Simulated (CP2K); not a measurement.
# HF (hydrogen fluoride) at PBE0/cc-pVTZ

Aim: the vertical singlet–triplet gap of HF (hydrogen fluoride) at PBE0/cc-pVTZ, from 2 runs. 

Program for the calculation: CP2K 2026.2.

2 further runs of the same task are left out: 2 that didn't finish.

**Measured values to compare with.**

NIST CCCBDB quotes, for the gas: dipole moment 1.82 D.

The runs below are set against these values where they give the same quantity.

**1. The system as given**

HF has 2 atoms, charge 0, and is taken as a singlet. As SMILES, `F`. The coordinates come from a PBE0-D4/def2-TZVP relaxation.

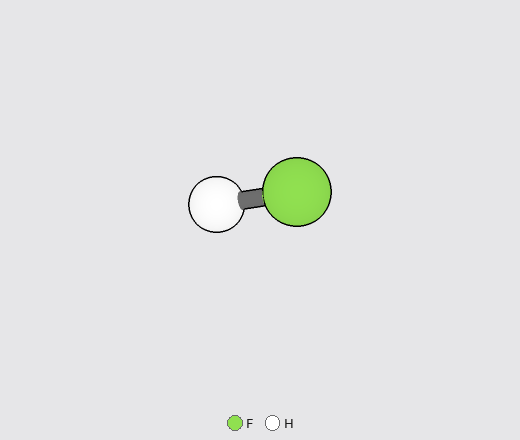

Viewed from a chosen angle; fluorine green, hydrogen white.

**2. A single-point energy at PBE0/cc-pVTZ**

Contents of mol.inp:

```
&GLOBAL
  PROJECT_NAME mol
  RUN_TYPE ENERGY
  PRINT_LEVEL MEDIUM
&END GLOBAL

&FORCE_EVAL
  METHOD QUICKSTEP
  &DFT
    BASIS_SET_FILE_NAME ./cc_pvtz.basis
    POTENTIAL_FILE_NAME POTENTIAL
    &QS
      METHOD GAPW
      EPS_DEFAULT 1.0E-10
    &END QS
    # plane-wave cutoff in Ry
    &MGRID
      CUTOFF 280
      REL_CUTOFF 50
      NGRIDS 4
    &END MGRID
    &POISSON
      PERIODIC NONE
      POISSON_SOLVER MULTIPOLE
    &END POISSON
    # SCF settings
    &SCF
      SCF_GUESS ATOMIC
      EPS_SCF 1.0E-06
      MAX_SCF 30
      &OT
        MINIMIZER DIIS
        PRECONDITIONER FULL_ALL
      &END OT
      &OUTER_SCF
        EPS_SCF 1.0E-06
        MAX_SCF 10
      &END OUTER_SCF
    &END SCF
    &XC
      &XC_FUNCTIONAL
        &HYB_GGA_XC_PBEH
        &END HYB_GGA_XC_PBEH
      &END XC_FUNCTIONAL
      &HF
        FRACTION 0.25
        &SCREENING
          EPS_SCHWARZ 1.0E-10
        &END SCREENING
        &MEMORY
          MAX_MEMORY 1050
        &END MEMORY
      &END HF
    &END XC
    &PRINT
      &MOMENTS
        PERIODIC F
        REFERENCE COM
        MAX_MOMENT 1
      &END MOMENTS
      &MO_CUBES
        NLUMO 3
        NHOMO -1
        WRITE_CUBE F
      &END MO_CUBES
      &LOWDIN ON
      &END LOWDIN
      &HIRSHFELD OFF
      &END HIRSHFELD
    &END PRINT
  &END DFT
  # structure
  &SUBSYS
    &CELL
      ABC 7.8 7.3 7.4
      PERIODIC NONE
    &END CELL
    &COORD
      F      3.510000     3.794600     3.503600
      H      4.290000     3.505400     3.896400
    &END COORD
    &KIND F
      BASIS_SET cc-pVTZ
      POTENTIAL ALL
      LEBEDEV_GRID 194
      RADIAL_GRID 100
    &END KIND
    &KIND H
      BASIS_SET cc-pVTZ
      POTENTIAL ALL
      LEBEDEV_GRID 194
      RADIAL_GRID 100
    &END KIND
  &END SUBSYS
&END FORCE_EVAL
```

Launch:

```console
$ OMP_NUM_THREADS=1 cp2k.psmp -i mol.inp > mol.out 2>&1
```

Standard output, shortened:

```text
CP2K| version string:                                       CP2K version 2026.2
[...]
 GLOBAL| Method name                                                        CP2K
[...]
 GLOBAL| Run type                                                         ENERGY
[...]
 DFT| Spin restricted Kohn-Sham (RKS) calculation                            RKS
 DFT| Multiplicity                                                             1
[...]
 DFT| Charge                                                                   0
[...]
 FUNCTIONAL| HYB_GGA_XC_PBEH:
[...]
 QS| Method:                                                                GAPW
[...]
 QS| Density cutoff [a.u.]:                                                140.0
[...]
 QS| Relative density cutoff [a.u.]:                                        25.0
[...]
                             - Atoms:                                          2
[...]
                             - Spherical basis functions:                     44
[...]
 Number of electrons:                                                         10
[...]
     1 OT DIIS     0.15E+00    1.7     0.39640073       -95.3411031078 -9.53E+01
[...]
    24 OT DIIS     0.15E+00    0.5     0.00000052      -100.3853112167 -2.82E-10
  *** SCF run converged in    24 steps ***
[...]
  Overlap energy of the core charge distribution:               0.00000002274702
  Self energy of the core charge distribution:               -105.97386364366757
  Core Hamiltonian energy:                                     -4.11232777875198
  Hartree energy:                                              24.18360237375194
  Exchange-correlation energy:                                 -3.68099378943145
  Hartree-Fock Exchange energy:                                -2.60358240049284
[...]
                     Mulliken Population Analysis
 #  Atom  Element  Kind  Atomic population                           Net charge
       1     F        1          9.318231                             -0.318231
       2     H        2          0.681769                              0.318231
 # Total charge                             10.000000                 -0.000000
[...]
  Dipole moment [Debye]
    X=  0.1552585E+01 Y= -0.5762711E+00 Z=  0.7824512E+00  Total=      1.8316216
[...]
 WARNING : did not converge in ot_eigensolver
 number of iterations          299  exceeded maximum
 current gradient / target gradient   7.0336601387246722E-005  /    1.0000000000000001E-005
[...]
 HOMO - LUMO gap [eV] :   12.579369
 ENERGY| Total FORCE_EVAL ( QS ) energy [hartree]           -100.385311216664363
[...]
```

It took 14 s on 1 thread of Arm Neoverse V1, shared host; peak memory 0.33 GiB.

**3. The triplet, same level**

Contents of run.inp:

```
&GLOBAL
  PROJECT run
  RUN_TYPE ENERGY
  PRINT_LEVEL MEDIUM
&END GLOBAL
&FORCE_EVAL
  METHOD QUICKSTEP
  &DFT
    BASIS_SET_FILE_NAME ./cc_pvtz.basis
    POTENTIAL_FILE_NAME POTENTIAL
    MULTIPLICITY 3
    SPIN_POLARIZED T
    &QS
      METHOD GAPW
      EPS_DEFAULT 1.0E-10
    &END QS
    ! plane-wave cutoff in Ry
    &MGRID
      CUTOFF 280
      REL_CUTOFF 50
      NGRIDS 4
    &END MGRID
    &POISSON
      PERIODIC NONE
      POISSON_SOLVER MULTIPOLE
    &END POISSON
    ! self-consistent field
    &SCF
      SCF_GUESS ATOMIC
      EPS_SCF 1.0E-06
      MAX_SCF 40
      &OT
        MINIMIZER DIIS
        PRECONDITIONER FULL_ALL
      &END OT
      &OUTER_SCF
        EPS_SCF 1.0E-06
        MAX_SCF 5
      &END OUTER_SCF
    &END SCF
    ! functional
    &XC
      &XC_FUNCTIONAL
        &HYB_GGA_XC_PBEH
        &END HYB_GGA_XC_PBEH
      &END XC_FUNCTIONAL
      &HF
        FRACTION 0.25
        &SCREENING
          EPS_SCHWARZ 1.0E-10
        &END SCREENING
        &MEMORY
          MAX_MEMORY 1050
        &END MEMORY
      &END HF
    &END XC
    &PRINT
      &MOMENTS
        PERIODIC F
        REFERENCE COM
        MAX_MOMENT 1
      &END MOMENTS
      &MO_CUBES
        NLUMO 3
        NHOMO -1
        WRITE_CUBE F
      &END MO_CUBES
      &LOWDIN ON
      &END LOWDIN
      &HIRSHFELD OFF
      &END HIRSHFELD
    &END PRINT
  &END DFT
  &SUBSYS
    &CELL
      ABC 7.8 7.3 7.4
      PERIODIC NONE
    &END CELL
    &COORD
      F     -0.390000     0.144600    -0.196400
      H      0.390000    -0.144600     0.196400
    &END COORD
    &TOPOLOGY
      &CENTER_COORDINATES
      &END CENTER_COORDINATES
    &END TOPOLOGY
    &KIND F
      BASIS_SET cc-pVTZ
      POTENTIAL ALL
      LEBEDEV_GRID 194
      RADIAL_GRID 100
    &END KIND
    &KIND H
      BASIS_SET cc-pVTZ
      POTENTIAL ALL
      LEBEDEV_GRID 194
      RADIAL_GRID 100
    &END KIND
  &END SUBSYS
&END FORCE_EVAL
```

Launch:

```console
$ OMP_NUM_THREADS=1 cp2k.psmp -i run.inp > run.out 2>&1
```

Standard output, shortened:

```text
CP2K| version string:                                       CP2K version 2026.2
[...]
 GLOBAL| Method name                                                        CP2K
[...]
 GLOBAL| Run type                                                         ENERGY
[...]
 DFT| Spin unrestricted (spin-polarized) Kohn-Sham calculation               UKS
 DFT| Multiplicity                                                             3
[...]
 DFT| Charge                                                                   0
[...]
 FUNCTIONAL| HYB_GGA_XC_PBEH:
[...]
 QS| Method:                                                                GAPW
[...]
 QS| Density cutoff [a.u.]:                                                140.0
[...]
 QS| Relative density cutoff [a.u.]:                                        25.0
[...]
                             - Atoms:                                          2
[...]
                             - Spherical basis functions:                     44
[...]
 Number of electrons:                                                          6
[...]
     1 OT DIIS     0.15E+00    2.0     0.15179597       -97.4918599841 -9.75E+01
[...]
    27 OT DIIS     0.15E+00    0.9     0.00000088      -100.0158306800 -2.36E-09
  *** SCF run converged in    27 steps ***
[...]
  Overlap energy of the core charge distribution:               0.00000002274702
  Self energy of the core charge distribution:               -105.97386364366757
  Core Hamiltonian energy:                                     -4.25671212358105
  Hartree energy:                                              24.59138606939664
  Exchange-correlation energy:                                 -3.58173415281381
  Hartree-Fock Exchange energy:                                -2.57805850140035
[...]
                     Mulliken Population Analysis
 #  Atom  Element  Kind  Atomic population (alpha,beta) Net charge  Spin moment
       1     F        1         4.692964     3.774853     0.532183     0.918111
       2     H        2         1.307036     0.225147    -0.532183     1.081889
 # Total charge and spin        6.000000     4.000000     0.000000     2.000000
[...]
  Dipole moment [Debye]
    X= -0.1995275E+01 Y=  0.7408712E+00 Z= -0.1006201E+01  Total=      2.3542414
[...]
 HOMO - LUMO gap [eV] :    6.126373
 ENERGY| Total FORCE_EVAL ( QS ) energy [hartree]           -100.015830680012598
[...]
```

It took 27 s on 1 thread of Arm Neoverse V1, shared host; peak memory 0.38 GiB.

**4. What came out**

At PBE0/cc-pVTZ:

```
                                        quantity          value
                           singlet: total energy  -100.38531 Eh
                          singlet: dipole moment         1.83 D
                            singlet: HOMO energy      -11.44 eV
                            singlet: LUMO energy        1.14 eV
                          singlet: HOMO–LUMO gap       12.58 eV
                           triplet: total energy  -100.01583 Eh
                          triplet: dipole moment         2.35 D
     triplet: HOMO energy (highest over α and β)       -3.00 eV
                                   triplet: ⟨S²⟩          2.002
vertical energy of the triplet above the singlet      10.054 eV
```

At this shape the triplet lies 10.05 eV (232 kcal/mol) above the singlet. At PBE0/cc-pVTZ: The measured dipole moment is 1.82 D (NIST CCCBDB); the computed value is 0.01 D (0.6 %) too high.
